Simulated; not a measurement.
# Magnetic state of KNiF3 from several starts

Wanted: the moments of KNiF3 and the energy of each order that was tried.

Main program and level: unnamed code; PBEsol with U = 6 eV on Ni d; plane-wave spin-polarised DFT, collinear, default PAW files, self-consistent single point.

## Step 1: Set-up

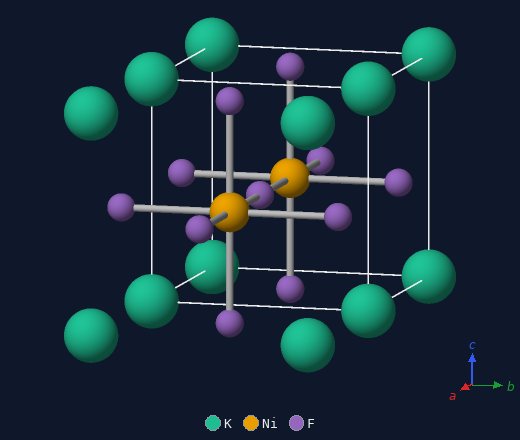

Start, viewed slightly off an axis; potassium teal, nickel orange, fluorine purple. 2×1×1 cells are drawn. Some periodic images of atoms are drawn too.

## Step 2: Order 1, typed as ferro +

The density is converged from the given moments; the state reached depends on that start.

All moments start parallel, the simplest order.

Input file input.yaml:

```yaml
crystal:
  lattice:
    - [4.00807153, 0.0, 0.0]
    - [0.0, 4.00807153, 0.0]
    - [0.0, 0.0, 4.00807153]
  atoms:
    - { symbol: K, position: [0.0, 0.0, 0.0] }
    - { symbol: Ni, position: [0.5, 0.5, 0.5], spin: 2.0 }
    - { symbol: F, position: [0.0, 0.5, 0.5] }
    - { symbol: F, position: [0.5, 0.0, 0.5] }
    - { symbol: F, position: [0.5, 0.5, 0.0] }
magnetization:
  spin_polarized: true
kpoints:
  mp_grid: { grid: [8, 8, 8] }
hamiltonian:
  xc: pbesol
  hubbard:
    sites: [{ species: Ni, l: d, u_eff: 6.0 }]
    projectors: ortho-atomic
scf:
  occupations: { method: fermi_dirac, width: 0.05 }
checkpoint:
  write: ground.run
  compress: false
  write_wavefunctions: false
  write_every: 100000
```

Run with:

```bash
> dft run input.yaml --threads 4 --pin off --max-ram 15360MiB --backend cpu --events-out ev --progress --plain --runs-dir out
```

Numbers of over 12 decimals in the logs are rounded to 6 here.

Log:

```text
Engine: dft, aarch64-unknown-linux-gnu
Pseudopotentials: kind: paw
Pseudopotential: K, paw, valence charge 9, recommended cutoff 420 eV (normal), K.paw
Pseudopotential: Ni, paw, valence charge 18, recommended cutoff 420 eV (normal), Ni.paw
Pseudopotential: F, paw, valence charge 7, recommended cutoff 420 eV (normal), F.paw
Functional definition: PBEsol
  exchange = pbesol_x
  correlation = pbesol_c
Crystal: 5 atoms, lattice volume = 64.388 Å³
Basis set: ecut = 420 eV, 1237 PW (Γ)
Bands: 30, of which v1, the nominal top of the filled ones, is band 24 counted from 1 (23 counted from 0)
Symmetry: 48 space group operations
Space group: Pm-3m (ITA 221), of the structure as read, at distance tolerance 4.0e-5 Å
Magnetic group: BNS 221.92 (UNI 1594), of the structure as read, at distance tolerance 4.0e-5 Å
k-points: 35 of 512
Non-local potential: K, projectors of the file, l = 0: 3, l = 1: 2, l = 2: 2
Non-local potential: Ni, projectors of the file, l = 0: 3, l = 1: 2, l = 2: 3, l = 3: 1
Non-local potential: F, projectors of the file, l = 0: 2, l = 1: 2, l = 2: 1
PAW form: soft (Blöchl's): semilocal exchange-correlation on the pseudo side does not see the compensation charge
PAW frozen core: K, regenerated for the run's functional, and the local potential with it (the file was generated under x = pbe(κ = 0.804, μ = 0.219515), c = pbe(β = 0.066725))
PAW frozen core: Ni, regenerated for the run's functional, and the local potential with it (the file was generated under x = pbe(κ = 0.804, μ = 0.219515), c = pbe(β = 0.066725))
PAW frozen core: F, regenerated for the run's functional, and the local potential with it (the file was generated under x = pbe(κ = 0.804, μ = 0.219515), c = pbe(β = 0.066725))
PAW one-centre angular grid: K, 110 points (default); XC on 64 Gauss nodes
PAW one-centre angular grid: Ni, 590 points (default); XC on 64 Gauss nodes
PAW one-centre angular grid: F, 110 points (default); XC on 64 Gauss nodes
Initial density: superposition of atomic densities (chi_scale 0.1, normalization cell, long waves kept (reshape's long-wave potential 0.00 eV rms))
Starting moments: Σ|m| = 2 μB on 1 of 5 sites
Initial wavefunctions: pseudopotential atomic-orbital guess
Functional: x = pbesol(κ = 0.804, μ = 0.123457), c = pbesol(β = 0.046)
SCF iter   1: F=—  HF=-9741.673861 eV  |F-HF|=—  |Δ(HF+E_count)|=         —  Δρ=3.30e-1 (↑1.44e-1 ↓3.30e-1)  dr2=1.06e2  dr2_m=7.35e0  M=0.368 μB ∫|m|=0.379 μB  β_m=0.30  ethr=3.10e-3  ⟨swp⟩=6.6  Hψ=9247  notcnv=0
preconditioner: auto → Kerker (q_TF=auto, 2.598 Å⁻¹)  [metal: Δε(μ)=0.009 eV  Ē_g=15.303 eV  σ=0.050 eV  W_gap=0.05  n_scr=18 (ndim 8)  ℏωp=28.5 eV  f_vac=0.013  D(μ)=7.44/eV (n_scr^D=92)]
spin=Collinear: Kerker preconditioning applied to the charge; magnetization (m = ρ↑ − ρ↓) channel mixes plain (no charge-response kernel on spin).
SCF iter   2: F=—  HF=-9722.442022 eV  |F-HF|=—  |Δ(HF+E_count)|=    1.92e1  Δρ=5.98e-2 (↑3.76e-2 ↓5.98e-2)  dr2=4.20e0  dr2_m=3.55e-1  M=1.158 μB ∫|m|=1.162 μB  β_m=0.30  ethr=3.10e-3  ⟨swp⟩=3.7  Hψ=5838  notcnv=0  defer=70
preconditioner: auto → Resta (q_TF=auto, 2.598 Å⁻¹)  ε∞=4.7  [insulator: Δε(μ)=0.140 eV  Ē_g=14.765 eV  σ=0.050 eV  W_gap=0.56  n_scr=18 (ndim 8)  ℏωp=28.5 eV  f_vac=0.014  D(μ)=2.15/eV (n_scr^D=18)  ε∞_Penn≈4.7]
spin=Collinear: Resta preconditioning applied to the charge; magnetization (m = ρ↑ − ρ↓) channel mixes plain (no charge-response kernel on spin).
SCF iter   3: F=—  HF=-9721.802357 eV  |F-HF|=—  |Δ(HF+E_count)|=   6.40e-1  Δρ=4.59e-2 (↑2.63e-2 ↓4.59e-2)  dr2=1.09e0  dr2_m=3.51e-1  M=1.682 μB ∫|m|=1.694 μB  β_m=1.00  ethr=3.10e-3  ⟨swp⟩=2.7  Hψ=4238  notcnv=0  defer=79
SCF iter   4: F=—  HF=-9722.223210 eV  |F-HF|=—  |Δ(HF+E_count)|=   4.21e-1  Δρ=2.52e-2 (↑2.18e-2 ↓2.52e-2)  dr2=1.76e-1  dr2_m=2.61e-1  M=2.000 μB ∫|m|=2.024 μB  β_m=1.00  ethr=2.27e-3  ⟨swp⟩=3.3  Hψ=4725  notcnv=0  defer=79
SCF iter   5: F=—  HF=-9722.879341 eV  |F-HF|=—  |Δ(HF+E_count)|=   6.56e-1  Δρ=1.31e-2 (↑4.83e-3 ↓1.31e-2)  dr2=1.44e-1  dr2_m=1.61e-2  M=2.000 μB ∫|m|=2.032 μB  β_m=1.00  ethr=3.67e-4  ⟨swp⟩=3.3  Hψ=4745  notcnv=0  defer=81
SCF iter   6: F=—  HF=-9723.306081 eV  |F-HF|=—  |Δ(HF+E_count)|=   4.27e-1  Δρ=6.20e-3 (↑3.77e-3 ↓6.20e-3)  dr2=6.15e-2  dr2_m=1.75e-3  M=2.000 μB ∫|m|=2.031 μB  β_m=0.30  ethr=3.01e-4  ⟨swp⟩=2.6  Hψ=3321  notcnv=0  defer=81
Mixer restart at iter 6: flushing history
spin-set hold released at iteration 6 (site moments contracting): the magnetisation degrees of freedom join the quasi-Newton model from the next iteration; the mixer history was flushed
SCF iter   7: F=—  HF=-9723.568854 eV  |F-HF|=—  |Δ(HF+E_count)|=   2.63e-1  Δρ=5.41e-3 (↑2.15e-3 ↓5.41e-3)  dr2=3.73e-2  dr2_m=3.63e-3  M=2.000 μB ∫|m|=2.032 μB  β_m=0.65  ethr=1.28e-4  ⟨swp⟩=2.3  Hψ=3906  notcnv=0  defer=84
SCF iter   8: F=—  HF=-9723.856979 eV  |F-HF|=—  |Δ(HF+E_count)|=   2.88e-1  Δρ=2.93e-3 (↑1.64e-3 ↓2.93e-3)  dr2=9.58e-3  dr2_m=1.22e-3  M=2.000 μB ∫|m|=2.030 μB  β_m=0.64  ethr=7.78e-5  ⟨swp⟩=2.5  Hψ=4357  notcnv=0  defer=86
SCF iter   9: F=—  HF=-9723.853778 eV  |F-HF|=—  |Δ(HF+E_count)|=   3.20e-3  Δρ=1.50e-3 (↑1.50e-3 ↓7.85e-4)  dr2=1.84e-3  dr2_m=1.59e-4  M=2.000 μB ∫|m|=2.029 μB  β_m=0.69  ethr=2.00e-5  ⟨swp⟩=2.1  Hψ=4231  notcnv=0  defer=98
SCF iter  10: F=—  HF=-9723.853581 eV  |F-HF|=—  |Δ(HF+E_count)|=   1.97e-4  Δρ=6.97e-4 (↑5.21e-4 ↓6.97e-4)  dr2=7.19e-4  dr2_m=4.63e-5  M=2.000 μB ∫|m|=2.028 μB  β_m=0.70  ethr=3.82e-6  ⟨swp⟩=2.0  Hψ=3738  notcnv=0  defer=98
SCF iter  11: F=—  HF=-9723.853420 eV  |F-HF|=—  |Δ(HF+E_count)|=   1.60e-4  Δρ=2.18e-4 (↑2.18e-4 ↓1.79e-4)  dr2=1.15e-4  dr2_m=5.65e-7  M=2.000 μB ∫|m|=2.028 μB  β_m=0.78  ethr=1.50e-6  ⟨swp⟩=2.2  Hψ=2889  notcnv=0  defer=98
SCF iter  12: F=—  HF=-9723.853383 eV  |F-HF|=—  |Δ(HF+E_count)|=   3.72e-5  Δρ=3.64e-5 (↑3.20e-5 ↓3.64e-5)  dr2=5.70e-6  dr2_m=5.23e-8  M=2.000 μB ∫|m|=2.028 μB  β_m=0.89  ethr=2.40e-7  ⟨swp⟩=2.5  Hψ=3494  notcnv=0  defer=98
SCF iter  13: F=—  HF=-9723.853383 eV  |F-HF|=—  |Δ(HF+E_count)|=   5.62e-7  Δρ=1.25e-5 (↑1.25e-5 ↓1.18e-5)  dr2=3.73e-7  dr2_m=2.47e-9  M=2.000 μB ∫|m|=2.028 μB  β_m=0.94  ethr=1.19e-8  ⟨swp⟩=2.3  Hψ=3279  notcnv=0  defer=98
iter 14 met the thresholds in force, and the SCF goes on: an eigenvalue changes by 0.10 meV, over its tolerance of 0.06 meV (output.eigenvalues, Limitations)
SCF iter  14: F=-9723.853383 eV  HF=-9723.853383 eV  |F-HF|=7.33e-9  |Δ(HF+E_count)|=   2.55e-7  Δρ=2.39e-6 (↑1.31e-6 ↓2.39e-6)  dr2=5.40e-9  dr2_m=6.05e-10  M=2.000 μB ∫|m|=2.028 μB  β_m=0.97  ethr=2.08e-10  ⟨swp⟩=2.8  Hψ=4301  notcnv=0
SCF iter  15: F=-9723.853383 eV  HF=-9723.853383 eV  |F-HF|=4.77e-10  |Δ(HF+E_count)|=   1.02e-8  Δρ=3.27e-7 (↑3.27e-7 ↓3.00e-7)  dr2=1.52e-10  dr2_m=1.58e-11  M=2.000 μB ∫|m|=2.028 μB  ethr=1.12e-11  ⟨swp⟩=1.0  Hψ=5512  notcnv=0
SCF 1 converged in 15 iterations: F = -9723.853383 eV  dr2 = 1.52e-10
  greatest PAW one-centre occupation: 1.002 electrons in one spin orbital (limit 2), on the Ni atom at site 1 (counted from 0), in its partial waves of l = 1
Symmetry: 8 space group operations
k-points: 90 of 512
Initial density: read from a saved state, or passed on in memory by an earlier SCF of this step, an earlier step, the calling program or the single point that the run made first
Starting moments: Σ|m| = 2 μB on 1 of 5 sites; this step starts from the density that it was given
Initial wavefunctions: those read from a saved state, or passed on in memory by an earlier step or the calling program
iter 1 solved again at ethr=1.00e-12 eV; its pass at ethr=2.08e-6 eV (dr2=1.52e-10 eV) is discarded
SCF iter   1: F=—  HF=-9723.853383 eV  |F-HF|=—  |Δ(HF+E_count)|=         —  Δρ=3.28e-7 (↑3.28e-7 ↓3.01e-7)  dr2=1.52e-10  dr2_m=1.58e-11  M=2.000 μB ∫|m|=2.028 μB  ethr=1.00e-12  ⟨swp⟩=1.0  Hψ=27355  notcnv=0
preconditioner: auto → Resta (q_TF=auto, 2.598 Å⁻¹)  ε∞=3.9  [insulator: Δε(μ)=3.795 eV  Ē_g=17.045 eV  σ=0.050 eV  W_gap=1.00  n_scr=18 (ndim 8)  ℏωp=29.3 eV  f_vac=0.048  D(μ)=0.00/eV (n_scr^D=0)  ε∞_Penn≈3.9]
spin=Collinear: Resta preconditioning applied to the charge; magnetization (m = ρ↑ − ρ↓) channel mixes plain (no charge-response kernel on spin).
an SCF along what the orbitals of the run's state read of its open shells (or to have them read: on a GPU, or by another smearing), with 40 of the crystal's symmetry operations given up (90 k-points in place of 35), reached no lower state that the run goes on to. This is no proof of a minimum
SCF converged after 15 iterations
an eigenvalue changed by more than its tolerance at an iteration that met the thresholds in force, so the SCF went on 1 time: the last check found none over its tolerance
Magnetization: 2.0000 μB (25.0000 up, 23.0000 down)
Absolute magnetization: 2.0266 μB (∫|ρ↑−ρ↓|, with the PAW one-centre terms)
Spin contamination: 0.0014 ħ² per cell (⟨S²⟩ above its minimum at these occupations)
Per-site moments (μB) at R_I (Å): [(-0.000494023, 1.169081), (1.760432, 0.826665), (0.051069, 0.826665), (0.051069, 0.826665), (0.051069, 0.826665)]
Free energy (F): -9723.853383 eV
Harris-Foulkes:  -9723.853383 eV  (|F-HF|=4.77e-10)
Internal energy: -9723.853383 eV  (E = F + TS)
E sigma→0 (E₀):  -9723.853383 eV
Fermi energy:    6.908222 eV
--- Per-component energies (eV) ---
  E_band       = -658.788729
  E_kinetic    = 1145.861128
  E_local      = -7156.201300  (includes V_loc(G=0)·N_el)
  E_nonlocal   = 879.014084
  E_hartree    = 2910.024210
  E_xc         = -450.805681
  E_vxc        = -573.248910  (∫ρ·V_xc dr)
  E_hubbard    = 0.601738  (on-site DFT+U / exact-exchange correction)
  E_vhub       = -23.399495  (the Hubbard potential's part of the band-sum identity)
  E_paw        = -2939.198244  (= ΣΔE_a)
  E_vpaw       = -750.869042  (= ΣTr[D̂ρ^β])
  E_aug_tail   = 0.006519  (compensation charges beyond the density's cutoff)
  E_ewald      = -4113.588339
  E_core_change = 0.432502  (= ΣΔE_core)
  E_smearing   = -0.000000  (= −TS)
  E_closure    = -0.000000  (closes the sum)
  Σ components = -9723.853383   (vs F -9723.853383, Δ=0.00e0)
Occupation matrices written to <dir>
```

Run time: 6.7 s. Hardware: 4 threads of Arm Neoverse V2, shared host; peak memory 0.84 GiB; 25 s of CPU time.

Site moment by atom:

```csv
atom,site moment (μB)
K1,0.00
Ni2,1.76
F3,0.05
F4,0.05
F5,0.05
```

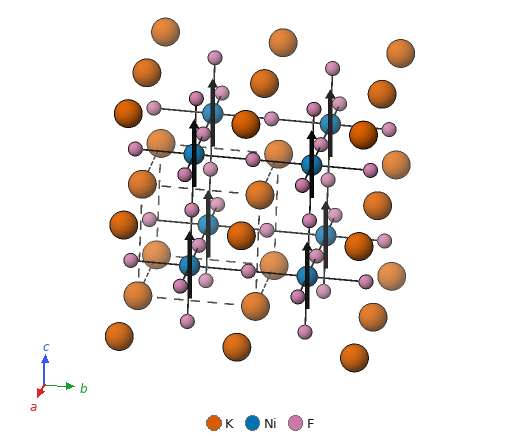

Site moment as arrows, the longest 1.76 μB. Up and down stand for the sign. Arrows give size and sign along the axis of quantisation, drawn up and down the page. 2×2×2 cells are drawn. Some periodic images of atoms are drawn too.

The run ends ferromagnetic, with moments up to 1.76 μB.

## Step 3: Order 2, typed as antiferro q=(1/2,1/2,1/2) +−

Wavevectors q are in fractions of the reciprocal vectors of the first cell as typed.

Opposed moments come next; the k mesh has the same density, so that energies compare.

The shells start from the occupation matrices of the lowest run so far, in the hope that the orders share one orbital state.

This order needs a doubled cell of 10 atoms.

Input file input.yaml:

```yaml
crystal:
  lattice:
    - [8.01614306, 0.0, 0.0]
    - [4.00807153, 4.00807153, 0.0]
    - [4.00807153, 0.0, 4.00807153]
  atoms:
    - { symbol: K, position: [0.0, 0.0, 0.0] }
    - { symbol: K, position: [0.5, 0.0, 0.0] }
    - { symbol: Ni, position: [0.75, 0.5, 0.5], spin: 2.0 }
    - { symbol: Ni, position: [0.25, 0.5, 0.5], spin: -2.0 }
    - { symbol: F, position: [0.5, 0.5, 0.5] }
    - { symbol: F, position: [0.0, 0.5, 0.5] }
    - { symbol: F, position: [0.0, 0.0, 0.5] }
    - { symbol: F, position: [0.5, 0.0, 0.5] }
    - { symbol: F, position: [0.0, 0.5, 0.0] }
    - { symbol: F, position: [0.5, 0.5, 0.0] }
magnetization:
  spin_polarized: true
kpoints:
  mp_grid: { grid: [4, 8, 8] }
hamiltonian:
  xc: pbesol
  hubbard:
    occupation_matrices:
      a1_more:
        matrix:
          - [0.9976, 0.0, 0.0, 0.0, 0.0]
          - [0.0, 0.998, 0.0, 0.0, 0.0]
          - [0.0, 0.0, 0.998, 0.0, 0.0]
          - [0.0, 0.0, 0.0, 0.9976, 0.0]
          - [0.0, 0.0, 0.0, 0.0, 0.998]
      a1_less:
        matrix:
          - [0.106, 0.0, 0.0, 0.0, 0.0]
          - [0.0, 0.998, 0.0, 0.0, 0.0]
          - [0.0, 0.0, 0.998, 0.0, 0.0]
          - [0.0, 0.0, 0.0, 0.106, 0.0]
          - [0.0, 0.0, 0.0, 0.0, 0.998]
    sites:
      - { site: 2, l: d, u_eff: 6.0, starting_ns: [{ spin: up, occupation_matrix: a1_more }, { spin: down, occupation_matrix: a1_less }] }
      - { site: 3, l: d, u_eff: 6.0, starting_ns: [{ spin: up, occupation_matrix: a1_less }, { spin: down, occupation_matrix: a1_more }] }
    projectors: ortho-atomic
scf:
  occupations: { method: fermi_dirac, width: 0.05 }
  lower_state_search: "off"
checkpoint:
  write: ground.run
  compress: false
  write_wavefunctions: false
  write_every: 100000
```

Log:

```text
[...]
Crystal: 10 atoms, lattice volume = 128.776 Å³
Basis set: ecut = 420 eV, 2565 PW (Γ)
Bands: 60, of which v1, the nominal top of the filled ones, is band 48 counted from 1 (47 counted from 0)
Symmetry: 48 space group operations
[...]
k-points: 19 of 256
[...]
Starting moments: Σ|m| = 4 μB on 2 of 10 sites
Starting magnetic order: antiferromagnet; a translation exchanges its spin sublattices: spin-degenerate at every k-point
[...]
SCF iter   1: F=—  HF=-19478.785016 eV  |F-HF|=—  |Δ(HF+E_count)|=         —  Δρ=2.50e-1 (↑2.50e-1 ↓2.50e-1)  dr2=2.04e2  dr2_m=1.38e1  M=0.000 μB ∫|m|=0.308 μB  β_m=0.30  ethr=3.10e-3  ⟨swp⟩=7.1  Hψ=4700  notcnv=0  defer=15
[...]
SCF iter  15: F=-19447.848761 eV  HF=-19447.848761 eV  |F-HF|=2.47e-10  |Δ(HF+E_count)|=   5.05e-9  Δρ=1.94e-7 (↑1.94e-7 ↓1.94e-7)  dr2=1.39e-10  dr2_m=1.50e-12  M=0.000 μB ∫|m|=3.804 μB  ethr=7.86e-12  ⟨swp⟩=1.2  Hψ=2866  notcnv=0
SCF 1 converged in 15 iterations: F = -19447.848761 eV  dr2 = 1.39e-10
[...]
SCF converged after 15 iterations
[...]
Magnetization: 0.0000 μB (48.0000 up, 48.0000 down)
Absolute magnetization: 3.8024 μB (∫|ρ↑−ρ↓|, with the PAW one-centre terms)
[...]
Per-site moments (μB) at R_I (Å): [(-2.3801680326572027e-16, 1.169081), (1.9812789860852582e-16, 1.169081), (1.723292, 0.826665), (-1.723292, 0.826665), (2.8608642697316207e-18, 0.826665), (1.0991618197754973e-16, 0.826665), (2.1544987640361445e-18, 0.826665), (1.431693111281617e-17, 0.826665), (-3.135014941312416e-18, 0.826665), (2.5189185403915973e-17, 0.826665)]
Free energy (F): -19447.848761 eV
[...]
Internal energy: -19447.848761 eV  (E = F + TS)
E sigma→0 (E₀):  -19447.848761 eV
Fermi energy:    6.588299 eV
[...]
--- Specified on-site occupations, and those of the state reported ---
  electrons in the specified blocks: 16.3904 specified, 16.4496 found
  site 3 (l=d) ↑: largest change of an orbital's occupation 0.0141; electrons 3.2060 specified, 3.2356 found; spectral distance 0.0200
  site 2 (l=d) ↓: largest change of an orbital's occupation 0.0141; electrons 3.2060 specified, 3.2356 found; spectral distance 0.0200
[...]
Occupation matrices written to <dir>
```

The job ended after 4.3 s (4 threads; peak memory 0.69 GiB; 16 s of CPU time).

Site moment by atom:

```csv
atom,site moment (μB)
K1,0.00
K2,0.00
Ni3,1.72
Ni4,-1.72
F5,0.00
F6,0.00
F7,0.00
F8,0.00
F9,0.00
F10,0.00
```

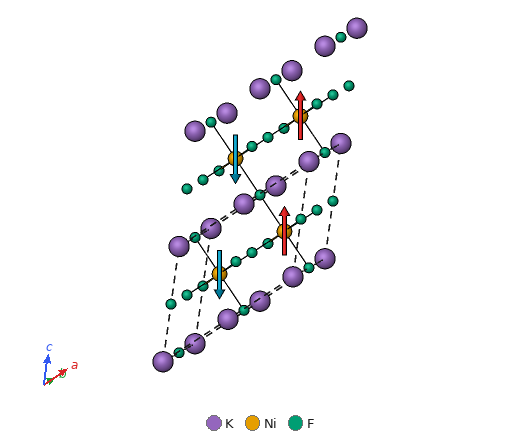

Site moment as arrows, the longest 1.72 μB. Up and down stand for the sign. Arrows give size and sign along the axis of quantisation, drawn up and down the page. The two directions have two colours. 1×1×2 cells are drawn. Some periodic images of atoms are drawn too.

The run ends antiferromagnetic, with moments up to 1.72 μB, 14.2 meV an atom below the first run in free energy.

## Step 4: Start 3: antiferro q=(0,0,1/2) +−

The density is converged from the given moments; the state reached depends on that start.

The shells start from the occupation matrices of the lowest run so far, in the hope that the orders share one orbital state.

The cell is doubled to 10 atoms to hold this order.

This run holds the same structure in another cell (a 8.016 → 4.008 Å, b 5.668 → 4.008 Å, c 5.668 → 8.016 Å, α 60.0 → 90.0°, β 45.0 → 90.0°, γ 45.0 → 90.0°).

Input file input.yaml:

```yaml
crystal:
  lattice:
    - [4.00807153, 0.0, 0.0]
    - [0.0, 4.00807153, 0.0]
    - [0.0, 0.0, 8.01614306]
  atoms:
    - { symbol: K, position: [0.0, 0.0, 0.0] }
    - { symbol: K, position: [0.0, 0.0, 0.5] }
    - { symbol: Ni, position: [0.5, 0.5, 0.25], spin: 2.0 }
    - { symbol: Ni, position: [0.5, 0.5, 0.75], spin: -2.0 }
    - { symbol: F, position: [0.0, 0.5, 0.25] }
    - { symbol: F, position: [0.0, 0.5, 0.75] }
    - { symbol: F, position: [0.5, 0.0, 0.25] }
    - { symbol: F, position: [0.5, 0.0, 0.75] }
    - { symbol: F, position: [0.5, 0.5, 0.0] }
    - { symbol: F, position: [0.5, 0.5, 0.5] }
magnetization:
  spin_polarized: true
kpoints:
  mp_grid: { grid: [8, 8, 4] }
hamiltonian:
  xc: pbesol
  hubbard:
    occupation_matrices:
      a1_more:
        matrix:
          - [0.9956, 0.0, 0.0, 0.0, 0.0]
          - [0.0, 0.998, 0.0, 0.0, 0.0]
          - [0.0, 0.0, 0.998, 0.0, 0.0]
          - [0.0, 0.0, 0.0, 0.9956, 0.0]
          - [0.0, 0.0, 0.0, 0.0, 0.998]
      a1_less:
        matrix:
          - [0.1201, 0.0, 0.0, 0.0, 0.0]
          - [0.0, 0.998, 0.0, 0.0, 0.0]
          - [0.0, 0.0, 0.998, 0.0, 0.0]
          - [0.0, 0.0, 0.0, 0.1201, 0.0]
          - [0.0, 0.0, 0.0, 0.0, 0.998]
    sites:
      - { site: 2, l: d, u_eff: 6.0, starting_ns: [{ spin: up, occupation_matrix: a1_more }, { spin: down, occupation_matrix: a1_less }] }
      - { site: 3, l: d, u_eff: 6.0, starting_ns: [{ spin: up, occupation_matrix: a1_less }, { spin: down, occupation_matrix: a1_more }] }
    projectors: ortho-atomic
scf:
  occupations: { method: fermi_dirac, width: 0.05 }
  lower_state_search: "off"
checkpoint:
  write: ground.run
  compress: false
  write_wavefunctions: false
  write_every: 100000
```

Log:

```text
[...]
Crystal: 10 atoms, lattice volume = 128.776 Å³
Basis set: ecut = 420 eV, 2475 PW (Γ)
Bands: 60, of which v1, the nominal top of the filled ones, is band 48 counted from 1 (47 counted from 0)
Symmetry: 16 space group operations
[...]
k-points: 45 of 256
[...]
Starting moments: Σ|m| = 4 μB on 2 of 10 sites
[...]
Free energy (F): -19447.758026 eV
[...]
Internal energy: -19447.758026 eV  (E = F + TS)
E sigma→0 (E₀):  -19447.758026 eV
Fermi energy:    6.919170 eV
[...]
--- Specified on-site occupations, and those of the state reported ---
  electrons in the specified blocks: 16.4388 specified, 16.4188 found
[...]
Occupation matrices written to <dir>
[key lines of the parts left out:]
SCF converged after 16 iterations
Magnetization: 0.0000 μB (48.0000 up, 48.0000 down)
```

Wall time 12 s (4 threads); peak memory 0.85 GiB.

Site moment by atom:

```csv
atom,site moment (μB)
K1,0.00
K2,0.00
Ni3,1.75
Ni4,-1.75
F5,0.05
F6,-0.05
F7,0.05
F8,-0.05
F9,0.00
F10,0.00
```

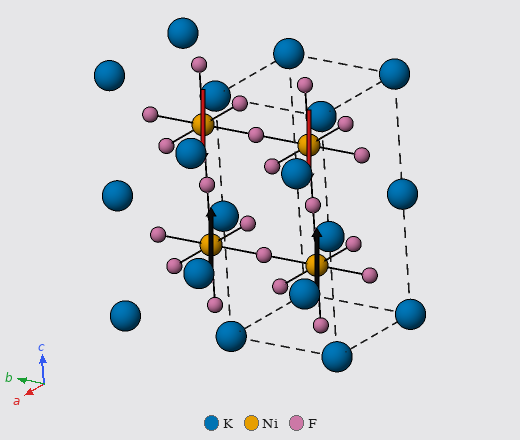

Site moment as arrows, the longest 1.75 μB. Up and down stand for the sign. Arrows give size and sign along the axis of quantisation, drawn up and down the page. The two directions have two colours. 1×2×1 cells are drawn. Some periodic images of atoms are drawn too.

The run ends antiferromagnetic, with moments up to 1.75 μB, 5.13 meV an atom below the first run in free energy.

[end of part 1 of 2]

[Logs and program files are shortened in this print: banners, set-up blocks, solver, clock and traceback lines can be left out without a mark of their own.]

[Logs are printed without paths, hosts, clocks, repeated set-up lines and the standing remarks that a program may print on its own settings, such as how far it seeks lower states.]

[Hosts, paths, dates, database ids (printed as entryN), source tags and the programs' standing remarks are cut or masked in the printed files.]

[Where a cell is said to come from a database of computed structures, the database is the Materials Project.]
